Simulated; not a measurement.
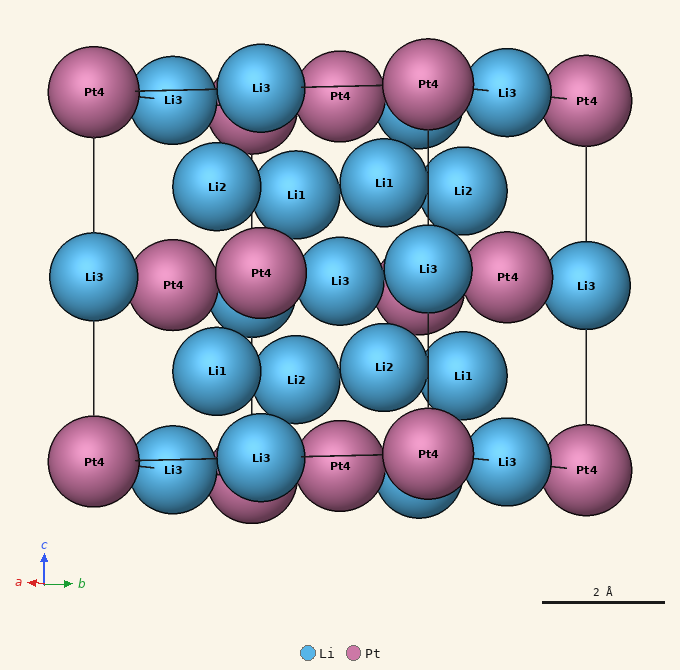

*The structure (spheres-only view of the cell 4 times as large as that of the calculation, set on its symmetry axes, seen at an oblique angle; atoms are numbered from 1 in the order of the input). An atom can appear more than once, as a periodic image.*

# Band-structure calculation, with input and output: Li₃Pt

Li₃Pt (4 atoms in the cell), computed with DFT PBEsol, scalar-relativistic, plane waves, PAW, no spin polarisation.

The structure was made by a generator, so it may or may not be a known phase. Figures and captions count atoms from 1; the log counts them from 0 in places.

**Input**
```yaml
crystal:
  lattice:
    - [0.0, 3.0373569269, 3.0373569269]
    - [3.0373569269, 0.0, 3.0373569269]
    - [3.0373569269, 3.0373569269, 0.0]
  atoms:
    - { symbol: Li, position: [0.75, 0.75, 0.75] }
    - { symbol: Li, position: [0.25, 0.25, 0.25] }
    - { symbol: Li, position: [0.5, 0.5, 0.5] }
    - { symbol: Pt, position: [0.0, 0.0, 0.0] }
basis:
  ecutwfc: 420
kpoints:
  mp_grid: { grid: [14, 14, 14] }
  band_path:
    path:
      - [[0.0, 0.0, 0.0], [0.5, 0.0, 0.5], [0.625, 0.25, 0.625]]
      - [[0.375, 0.375, 0.75], [0.0, 0.0, 0.0], [0.5, 0.5, 0.5], [0.5, 0.25, 0.75], [0.5, 0.0, 0.5]]
    npoints: 14
hamiltonian:
  xc: pbesol
scf:
  occupations: { method: gaussian, width: 0.1 }
  n_extra_bands: 10
output:
  forces: true
  stress: true
  eigenvalues: true
  populations: true
  dos: { projected: true, de: 0.02, nscf_kmesh: { grid: [17, 17, 17] } }
  bader: true
  write_density: true
  write_potential: true
  elf: true
  volumetric_format: npy
```

Run as:
```bash
dft run input.yaml --threads 1 --pin off --max-ram 2560MiB --backend cpu --events-out ev --progress --plain --runs-dir out
```

**What the program printed**
```
scf.n_extra_bands = 10 over 14 filled bands (N_el = 27.0): the run solves 24 bands
Engine: dft, aarch64-unknown-linux-gnu
Pseudopotentials: kind: paw
Pseudopotential: Li, paw, valence charge 3, recommended cutoff 420 eV (normal), Li.paw
Pseudopotential: Pt, paw, valence charge 18, recommended cutoff 420 eV (normal), Pt.paw
Functional definition: PBEsol
  exchange = pbesol_x
  correlation = pbesol_c
Crystal: 4 atoms, lattice volume = 56.042 Å³
Basis set: ecut = 420 eV, 1067 PW (Γ), exchange–correlation on 60×60×60 points (8 copies of the dense FFT grid, shifted against one another)
Bands: 24, of which v1, the nominal top of the filled ones, is band 14 counted from 1 (13 counted from 0)
Symmetry: 48 space group operations
Space group: Fm-3m (ITA 225), of the structure as read, at distance tolerance 3.8e-5 Å
k-points: 104 of 2744
Non-local potential: Li, projectors of the file, l = 0: 3, l = 1: 2, l = 2: 1
Non-local potential: Pt, projectors of the file, l = 0: 3, l = 1: 2, l = 2: 2, l = 3: 1
PAW form: soft (Blöchl's): semilocal exchange-correlation on the pseudo side does not see the compensation charge
PAW frozen core: Pt, regenerated for the run's functional, and the local potential with it (the file was generated under x = pbe(κ = 0.804, μ = 0.2195149727645171), c = pbe(β = 0.06672455060314922))
PAW one-centre angular grid: Li, 110 points (default); XC on 64 Gauss nodes
PAW one-centre angular grid: Pt, 590 points (default); XC on 64 Gauss nodes
Initial density: superposition of atomic densities (neutral atoms: chi_scale 0, normalization atom), corrected by the library's trained network
Initial wavefunctions: pseudopotential atomic-orbital guess
Functional: x = pbesol(κ = 0.804, μ = 0.12345679012345678), c = pbesol(β = 0.046)
SCF iter   1: F=—  HF=-12994.215630 eV  |F-HF|=—  |Δ(HF+E_count)|=         —  Δρ=2.18e-3  dr2=1.31e-3  ethr=1.77e-3  ⟨swp⟩=4.7  Hψ=9570  notcnv=0  defer=256
preconditioner: auto → Kerker (q_TF=auto, 2.416 Å⁻¹)  [metal: Δε(μ)=0.019 eV  Ē_g=10.773 eV  σ=0.100 eV  W_gap=0.11  n_scr=14 (ndim 8)  ℏωp=17.9 eV  f_vac=0.000  D(μ)=1.37/eV (n_scr^D=14)]
SCF iter   2: F=—  HF=-12994.214422 eV  |F-HF|=—  |Δ(HF+E_count)|=   1.21e-3  Δρ=1.04e-3  dr2=3.33e-4  ethr=4.87e-6  ⟨swp⟩=2.0  Hψ=4334  notcnv=0  defer=278
SCF iter   3: F=—  HF=-12994.214060 eV  |F-HF|=—  |Δ(HF+E_count)|=   3.62e-4  Δρ=3.05e-4  dr2=7.90e-5  ethr=1.23e-6  ⟨swp⟩=2.0  Hψ=2846  notcnv=0  defer=278
SCF iter   4: F=—  HF=-12994.214025 eV  |F-HF|=—  |Δ(HF+E_count)|=   3.47e-5  Δρ=1.50e-4  dr2=2.57e-5  ethr=2.93e-7  ⟨swp⟩=1.3  Hψ=2337  notcnv=0  defer=278
SCF iter   5: F=—  HF=-12994.214017 eV  |F-HF|=—  |Δ(HF+E_count)|=   8.74e-6  Δρ=4.05e-5  dr2=1.61e-6  ethr=9.51e-8  ⟨swp⟩=1.9  Hψ=2282  notcnv=0  defer=278
SCF iter   6: F=-12994.214016 eV  HF=-12994.214016 eV  |F-HF|=1.41e-8  |Δ(HF+E_count)|=   5.01e-7  Δρ=7.26e-6  dr2=3.26e-8  ethr=3.70e-10  ⟨swp⟩=9.4  Hψ=13917  notcnv=0
SCF 1 converged in 6 iterations: F = -12994.214016 eV  dr2 = 3.26e-8
  greatest PAW one-centre occupation: 1.000 electrons in one spin orbital (limit 2), on the Li atom at site 1 (counted from 0), in its partial waves of l = 0
```

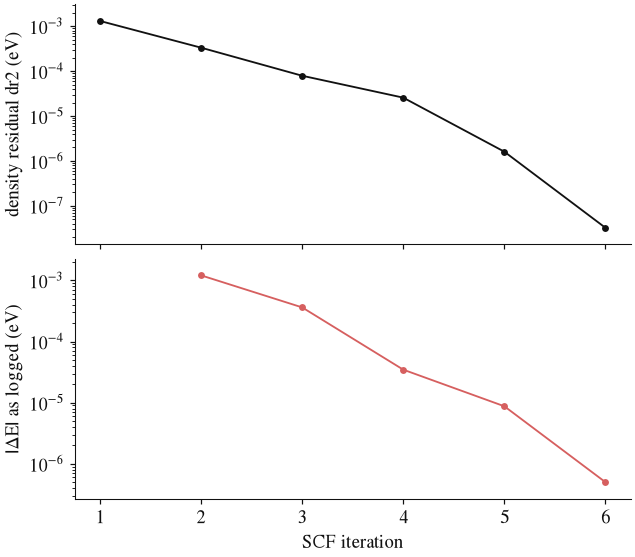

*Convergence of the self-consistent field: density residual dr2 and size of the energy change against the SCF iteration.*

The residual falls at every step.

```
NSCF: frozen V_eff on 86 k-points
NSCF: frozen V_eff on 165 k-points
SCF converged after 6 iterations
Free energy (F): -12994.214016 eV
Harris-Foulkes:  -12994.214016 eV  (|F-HF|=1.41e-8)
Internal energy: -12994.207153 eV  (E = F + TS)
E sigma→0 (E₀):  -12994.210585 eV
Entropy (-TS):   -0.006863 eV (-1.716 meV/atom)
Fermi energy:    7.440067 eV
--- Per-component energies (eV) ---
  E_band       = -602.778370
  E_kinetic    = 707.571928
  E_local      = -2914.767521  (includes V_loc(G=0)·N_el)
  E_nonlocal   = 104.971032
  E_hartree    = 1085.855107
  E_xc         = -292.119289
  E_vxc        = -343.573245  (∫ρ·V_xc dr)
  E_paw        = -9376.406125  (= ΣΔE_a)
  E_vpaw       = -328.697284  (= ΣTr[D̂ρ^β])
  E_aug_tail   = 0.000270  (compensation charges beyond the density's cutoff)
  E_ewald      = -2309.599537
  E_core_change = 0.286981  (= ΣΔE_core)
  E_smearing   = -0.006863  (= −TS)
  E_closure    = -0.000000  (closes the sum)
  Σ components = -12994.214016   (vs F -12994.214016, Δ=0.00e0)
--- Forces (eV/Å), atoms counted from 1 ---
  atom   1  Li     0.00000000     0.00000000    -0.00000000
  atom   2  Li    -0.00000000    -0.00000000    -0.00000000
  atom   3  Li     0.00000000    -0.00000000     0.00000000
  atom   4  Pt    -0.00000000     0.00000000     0.00000000
  max |Σ_I F_I| component: 2.31e-18 eV/Å
--- Stress (GPa, compression-positive) ---
       -1.610277       0.000000       0.000000
       -0.000000      -1.610277      -0.000000
        0.000000       0.000000      -1.610277
  P = ⅓ Tr σ = -1.6103 GPa (-16.103 kbar)
--- Band table (eV; the first three rows and the last of 104) ---
  k-point 0: bands = ["-89.9073", "-44.1099", "-44.1099", "-44.1099", "-37.8507", "-37.1078", "-37.0865", "1.9984", "4.7578", "4.7578", "4.7578", "5.4125", "5.4125", "12.3411", "12.3411", "12.3411", "14.9380", "14.9380", "14.9380", "15.4268", "15.4268", "15.4268", "17.7517", "19.4163"]
  k-point 1: bands = ["-89.9073", "-44.1100", "-44.1099", "-44.1099", "-37.8506", "-37.1075", "-37.0868", "2.0478", "4.7596", "4.7751", "4.7751", "5.3991", "5.3991", "11.8542", "12.3183", "12.3183", "14.8027", "14.8281", "14.8281", "15.5013", "15.5013", "15.8870", "18.0613", "19.4502"]
  k-point 2: bands = ["-89.9073", "-44.1103", "-44.1100", "-44.1100", "-37.8503", "-37.1067", "-37.0877", "2.1934", "4.7683", "4.8176", "4.8176", "5.3712", "5.3712", "10.8058", "12.2447", "12.2447", "14.4930", "14.4930", "14.8727", "15.8123", "15.8123", "16.3063", "19.0204", "19.5772"]
  k-point 103: bands = ["-89.9072", "-44.1116", "-44.1112", "-44.1106", "-37.8476", "-37.0981", "-37.0968", "4.2653", "4.6958", "4.9974", "5.1491", "5.6393", "5.7992", "7.4324", "7.7144", "8.7091", "14.4764", "16.2047", "16.8158", "16.8820", "19.3349", "20.6275", "21.1744", "21.4680"]
--- Löwdin populations: 4 sites ---
  site symbol       q [e]
     0     Li      2.6783
     1     Li      2.6783
     2     Li      2.6070
     3     Pt     18.7543
  spilling = 0.010446 (of n_electrons = 27.000000)
--- Bader charges: 4 sites ---
  site symbol  charge [e]  shift [e]
     0     Li      0.8212     0.0009
     1     Li      0.8212     0.0009
     2     Li      0.8321     0.0003
     3     Pt     -2.4745     0.0022
  estimated error of the sums over rays = 7.4e-5 e
```

**File bader_charges.tsv**
```
# site	symbol	x_ang	y_ang	z_ang	partial_charge_e	electrons	volume_ang3	relative_density_drop	shared_charge_e	partial_wave_shift_e
# quadrature_error_electrons = 7.4e-5
0	Li	4.5560	4.5560	4.5560	0.82116	2.17884	3.54	-	0.82116	0.00094
1	Li	1.5187	1.5187	1.5187	0.82117	2.17883	3.54	-	0.82117	0.00094
2	Li	3.0374	3.0374	3.0374	0.83213	2.16787	3.99	-	0.83213	0.00030
3	Pt	0.0000	0.0000	0.0000	-2.47446	80.47446	44.97	-	-2.47446	0.00219
```

**File populations.tsv**
```
# site	symbol	l	j	q
# orbitals = lowdin
# n_electrons = 27.000000
# spilling = 0.010446
0	Li	0_1S	-	1.961502
0	Li	0_2S	-	0.716840
1	Li	0_1S	-	1.961502
1	Li	0_2S	-	0.716840
2	Li	0_1S	-	1.954821
2	Li	0_2S	-	0.652157
3	Pt	0_5S	-	1.973579
3	Pt	0_6S	-	1.250211
3	Pt	1_5P	-	5.992834
3	Pt	2_5D	-	9.537685
```

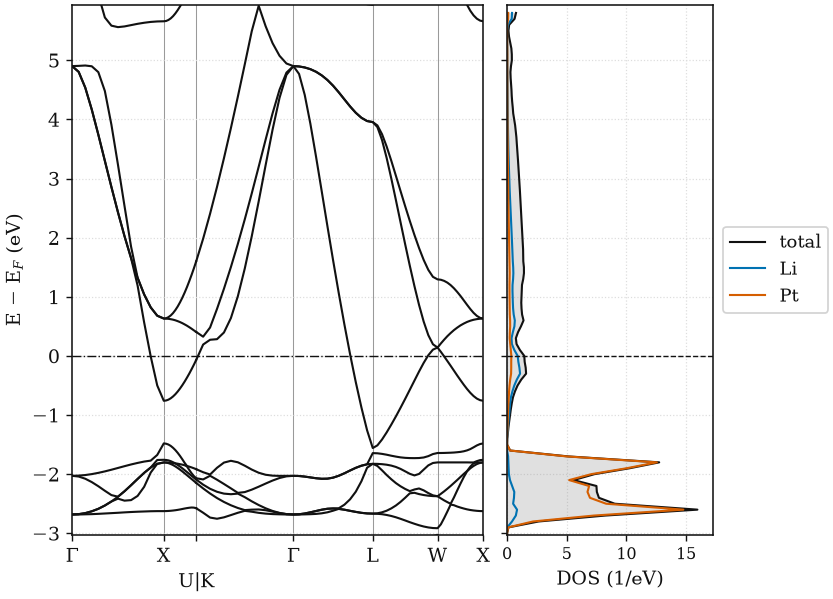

*Band structure along Γ–X–U|K–Γ–L–W–X and density of states (projected on Löwdin-orthogonalised atomic shells), with energies from the Fermi level.*

Bands cross the Fermi level: a metal at this level of theory.

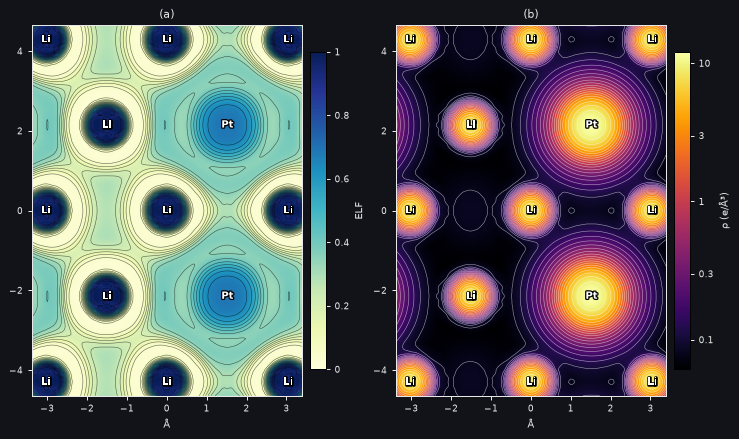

*(a) electron localisation function; (b) valence pseudo-density on the (101) plane of the conventional cell.*

The section cuts through Li and Pt sites. Li–Li (2.63 Å): ρ at the midpoint is about 0.06 e/Å³; the ELF is about 0.20 at the midpoint (no shared electron pair). Li–Pt (2.63 Å): ρ is about 0.28 e/Å³ halfway; the ELF is about 0.35 at the midpoint; no localised pair between them. Away from the nuclei the density in this plane falls to 0.06 e/Å³ at its lowest. The strong features right at Li and Pt lie inside the PAW spheres (semicore, d or f shells) and say nothing about bonding. In a PAW calculation such maps are meaningful between the atoms, not at the nuclei.

**Summary**

| quantity | value |
| --- | --- |
| outcome | converged |
| space group (tolerance 0.01 Å) | Fm-3m (225) |
| electrons treated | 27 |
| free energy | −12994.2140 eV |
| Fermi energy | 7.440 eV |
| gap on the k-point mesh | none (metallic) |
| pressure | −1.61 GPa |
| largest force (length of the vector) | under 0.001 eV/Å |
| hardware | 1 thread of Arm Neoverse N1, 98 GiB of memory available, shared host |
| wall time | 59 s |
| peak memory | 0.4 GiB |

Spin–orbit coupling is left out, which matters for Pt.
